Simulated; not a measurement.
# CH₅ (doublet): correlated methods under varied settings at distance H1–H2 along a hydrogen transfer = 0.952 Å

What do other methods and options give for CH₅ (doublet) at this geometry, and how long do they take?

Computed with an electronic-structure code, Gaussian basis. Level: the settings change from run to run.

6 further runs of the same task are left out: 5 that didn't finish, 1 set aside as unsound or not needed.

**1. The system**

The geometry derives from fragments relaxed apart (PBE0/def2-TZVP) and kept rigid, so it is no stationary point. A hydrogen atom is moved between rigid fragments.

6 atoms, charge 0, spin multiplicity 2.

Atoms are counted from 1 here; the program's logs count them from 0.

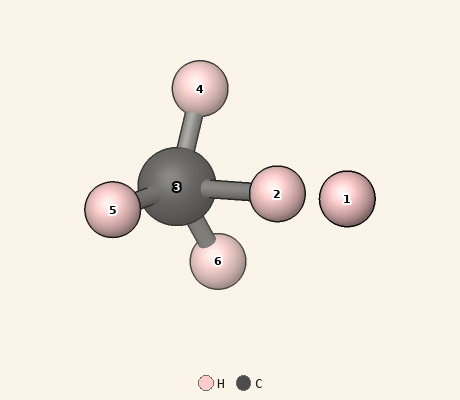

The structure; hydrogen pink, carbon dark grey; atoms are numbered from 1 in the order of the file.

Coordinates:

```xyz
6

H    -2.1011    0.0000    0.0000
H    -1.1491    0.0000    0.0000
C     0.2179    0.0000    0.0000
H     0.2179   -1.0800    0.0000
H     0.2179    0.5400    0.9353
H     0.2179    0.5400   -0.9353
```

**2. BCCD on UHF/def2-mTZVP**

in.yaml

```yaml
crystal:
  periodic: [false, false, false]
  atoms:
    - {symbol: H, position_ang: [-2.101101, 0.000000, 0.000000]}
    - {symbol: H, position_ang: [-1.149101, 0.000000, 0.000000]}
    - {symbol: C, position_ang: [0.217899, 0.000000, 0.000000]}
    - {symbol: H, position_ang: [0.217899, -1.080023, 0.000000]}
    - {symbol: H, position_ang: [0.217899, 0.540011, 0.935327]}
    - {symbol: H, position_ang: [0.217899, 0.540012, -0.935327]}
basis:
  gaussian: {orbitals: def2-mTZVP, point_charges: [{charge: -1.00, position_ang: [3.972, 0.490, 0.897]}]}
magnetization: {spin_polarized: true, initial_magnetization: 1}
correlation: {method: bccd, electrons: outside_noble_gas}
accuracy: high
output: {forces: true}
```

On the command line:

```bash
$ dft run in.yaml --threads 1 --pin off --events-out ev --progress --plain --max-ram 2393MiB
```

Standard output, cut to the lines that bear on the results:

```text
Functional definition: HF
  name "HF"
  cite "Fock, Z. Phys. 61, 126 (1930) doi:10.1007/BF01340294"
  parent pbe
[...]
702 factors; integrals over basis functions are off by at most 3.2e-9 eV
[...]
mean field -1106.23229302 eV, -40.6532869372 hartree, gradient 1.5e-8 eV, S^2 0.798147; 0 other end points of the search recorded, 0 dependent functions left out
1 core orbitals not correlated: weight in the atoms' cores, before any rotation towards them, 1.000 or more for the frozen orbitals, at most 0.000 for the correlated occupied ones
reference -1106.23229302 eV, -40.6532869372 hartree; 5, 4 occupied and 28, 29 virtual orbitals, 702 factors
second order -3.86673655 eV of doubles, -0.00000000 eV of singles
cycle   1  -4.34444665 eV  change   -4.8e-1 eV  update   5.9e-2
[...]
cycle  23  -4.60679761 eV  change  -7.3e-11 eV  update  3.0e-10
[...]
Total energy: -1110.83909062 eV, -40.8225836266 hartree
Atom 0 at    -2.101101     0.000000     0.000000 Å, force     0.298211    -0.000650    -0.001191 eV/Å
Atom 1 at    -1.149101     0.000000     0.000000 Å, force    -1.229173    -0.014618    -0.026621 eV/Å
Atom 2 at     0.217899     0.000000     0.000000 Å, force    -1.741548     0.029319     0.052320 eV/Å
Atom 3 at     0.217899    -1.080023     0.000000 Å, force     0.872817     0.012789     0.004959 eV/Å
Atom 4 at     0.217899     0.540011     0.935327 Å, force     0.960816    -0.027334    -0.045909 eV/Å
Atom 5 at     0.217899     0.540012    -0.935327 Å, force     0.870834    -0.001985     0.012088 eV/Å
Dipole moment:     0.304933     0.014240     0.025975 e Å
```

Run time: 2.5 s. Hardware: 1 thread of Intel Xeon 6975P-C, shared host.

From the report: ⟨S²⟩ of the determinant 0.798 (pure doublet: 0.75); correlation -4.6068 eV; largest double amplitude 0.05.

**3. CASSCF(3,3)/6-31G***

in.yaml: that of step 2 with these lines changed.

```diff
@@ -10,6 +10,5 @@
 basis:
-  gaussian: {orbitals: def2-mTZVP, point_charges: [{charge: -1.00, position_ang: [3.972, 0.490, 0.897]}]}
-magnetization: {spin_polarized: true, initial_magnetization: 1}
-correlation: {method: bccd, electrons: outside_noble_gas}
-accuracy: high
+  gaussian: {orbitals: "6-31G*"}
+magnetization: {spin_polarized: false, initial_magnetization: 1}
+correlation: {active_space: {window: {electrons: 3, orbitals: 3}}}
 output: {forces: true}
```

Launched as before.

Standard output, cut to the lines that bear on the results:

```text
Functional definition: HF
  name "HF"
  cite "Fock, Z. Phys. 61, 126 (1930) doi:10.1007/BF01340294"
  parent pbe
[...]
302 factors; integrals over basis functions are off by at most 8.8e-4 eV
[...]
mean field -1105.48697432 eV, -40.6258969803 hartree, gradient 4.2e-6 eV, S^2 0.750000; 0 other end points of the search recorded, 0 dependent functions left out
reference -1105.48697432 eV, -40.6258969803 hartree; 6, 5 occupied and 19, 20 virtual orbitals, 302 factors
state -1106.27894403 eV, -40.6550013304 hartree
[...]
Total energy: -1106.27894403 eV, -40.6550013304 hartree
Atom 0 at    -2.101101     0.000000     0.000000 Å, force     0.286248     0.000000    -0.000000 eV/Å
Atom 1 at    -1.149101     0.000000     0.000000 Å, force    -1.735929    -0.000000    -0.000000 eV/Å
Atom 2 at     0.217899     0.000000     0.000000 Å, force    -1.019519    -0.000009    -0.000000 eV/Å
Atom 3 at     0.217899    -1.080023     0.000000 Å, force     0.823067     0.293063     0.000000 eV/Å
Atom 4 at     0.217899     0.540011     0.935327 Å, force     0.823067    -0.146527    -0.253788 eV/Å
Atom 5 at     0.217899     0.540012    -0.935327 Å, force     0.823067    -0.146527     0.253788 eV/Å
Dipole moment:     0.091295     0.000000     0.000000 e Å
```

Wall time 0.15 s (1 thread of Intel Xeon 6975P-C, shared host).

From the report: 9 determinants; active occupations 1.96, 1.00, 0.04.

**4. CCSDT on UHF/cc-pVDZ**

in.yaml: that of step 3 with these lines changed.

```diff
@@ -10,5 +10,5 @@
 basis:
-  gaussian: {orbitals: "6-31G*"}
-magnetization: {spin_polarized: false, initial_magnetization: 1}
-correlation: {active_space: {window: {electrons: 3, orbitals: 3}}}
-output: {forces: true}
+  gaussian: {orbitals: cc-pVDZ}
+magnetization: {spin_polarized: true, initial_magnetization: 1}
+correlation: {method: ccsdt, electrons: all}
+accuracy: high
```

Launched as before.

Standard output, cut to the lines that bear on the results:

```text
Functional definition: HF
  name "HF"
  cite "Fock, Z. Phys. 61, 126 (1930) doi:10.1007/BF01340294"
  parent pbe
[...]
869 factors; integrals over basis functions are off by at most 3.4e-9 eV
[...]
mean field -1106.05440359 eV, -40.6467496215 hartree, gradient 2.3e-8 eV, S^2 0.798198; 1 other end points of the search recorded, 0 dependent functions left out
reference -1106.05440359 eV, -40.6467496215 hartree; 6, 5 occupied and 33, 34 virtual orbitals, 869 factors
second order -4.62698044 eV of doubles, -0.00000000 eV of singles
cycle   1  -5.19386486 eV  change   -5.7e-1 eV  update   6.1e-2
[...]
cycle  23  -5.59379636 eV  change   9.7e-10 eV  update  2.9e-10
Total energy: -1111.64819996 eV, -40.8523178462 hartree
```

Run time: 8.5 s. Hardware: 1 thread of Intel Xeon 6975P-C, shared host; peak memory 0.29 GiB.

From the report: ⟨S²⟩ of the determinant 0.798 (pure doublet: 0.75); correlation -5.5938 eV; T1 0.015; largest double amplitude 0.08.

**5. CCSDT(Q)/B on ROHF/6-31G***

in.yaml: that of step 4 with these lines changed.

```diff
@@ -10,5 +10,5 @@
 basis:
-  gaussian: {orbitals: cc-pVDZ}
-magnetization: {spin_polarized: true, initial_magnetization: 1}
-correlation: {method: ccsdt, electrons: all}
-accuracy: high
+  gaussian: {orbitals: "6-31G*"}
+magnetization: {spin_polarized: false, initial_magnetization: 1}
+correlation: {method: ccsdt_q_b, electrons: valence, diis_vectors: 1}
+output: {forces: true}
```

The command is unchanged.

Standard output, cut to the lines that bear on the results:

```text
Functional definition: HF
  name "HF"
  cite "Fock, Z. Phys. 61, 126 (1930) doi:10.1007/BF01340294"
  parent pbe
[...]
501 factors; integrals over basis functions are off by at most 2.0e-7 eV
[...]
mean field -1105.48698570 eV, -40.6258973987 hartree, gradient 4.1e-6 eV, S^2 0.750000; 0 other end points of the search recorded, 0 dependent functions left out
1 core orbitals not correlated: weight in the atoms' cores, before any rotation towards them, 1.000 or more for the frozen orbitals, at most 0.000 for the correlated occupied ones
reference -1105.48698570 eV, -40.6258973987 hartree; 5, 4 occupied and 19, 20 virtual orbitals, 501 factors
second order -3.92980885 eV of doubles, -0.15230018 eV of singles
cycle   1  -4.55079819 eV  change   -4.6e-1 eV  update   6.5e-2
[...]
cycle  23  -4.91669440 eV  change   -8.1e-8 eV  update   3.9e-7
perturbative correction -0.00239711 eV, -0.0000880921 hartree
[...]
Total energy: -1110.40607721 eV, -40.8066706773 hartree
Atom 0 at    -2.101101     0.000000     0.000000 Å, force     0.422025     0.000000     0.000000 eV/Å
Atom 1 at    -1.149101     0.000000     0.000000 Å, force    -1.342697    -0.000000    -0.000000 eV/Å
Atom 2 at     0.217899     0.000000     0.000000 Å, force    -1.445186    -0.000009     0.000000 eV/Å
Atom 3 at     0.217899    -1.080023     0.000000 Å, force     0.788619    -0.226530    -0.000000 eV/Å
Atom 4 at     0.217899     0.540011     0.935327 Å, force     0.788619     0.113270     0.196192 eV/Å
Atom 5 at     0.217899     0.540012    -0.935327 Å, force     0.788619     0.113270    -0.196192 eV/Å
Dipole moment:     0.085736     0.000000     0.000000 e Å
```

Run time: 16 s. Hardware: 1 thread of Intel Xeon 6975P-C, shared host; peak memory 0.34 GiB.

From the report: correlation -4.9191 eV; T1 0.028; largest double amplitude 0.10.

**6. All runs side by side**

| level | correlated | functions | energy (eV) | time |
| --- | --- | --- | --- | --- |
| BCCD on UHF/def2-mTZVP (beside a point charge) | outside noble gas | 34 | -1110.8391 | 2.5 s |
| CASSCF(3,3)/6-31G* |  | 25 | -1106.2789 | 0.15 s |
| CCSDT on UHF/cc-pVDZ | all | 39 | -1111.6482 | 8.5 s |
| CCSDT(Q)/B on ROHF/6-31G* | valence | 25 | -1110.4061 | 16 s |

**7. Summary of results**

```
quantity                            value
    runs                                4
quickest       CASSCF(3,3)/6-31G*, 0.15 s
 slowest  CCSDT(Q)/B on ROHF/6-31G*, 16 s
```

What this shows: Total energies in different bases, with other cores or another treatment of relativity can't be set against each other. CCSDT(Q)/B on ROHF/6-31G* took 107 times as long as CASSCF(3,3)/6-31G*; the jobs differ in more than the method.
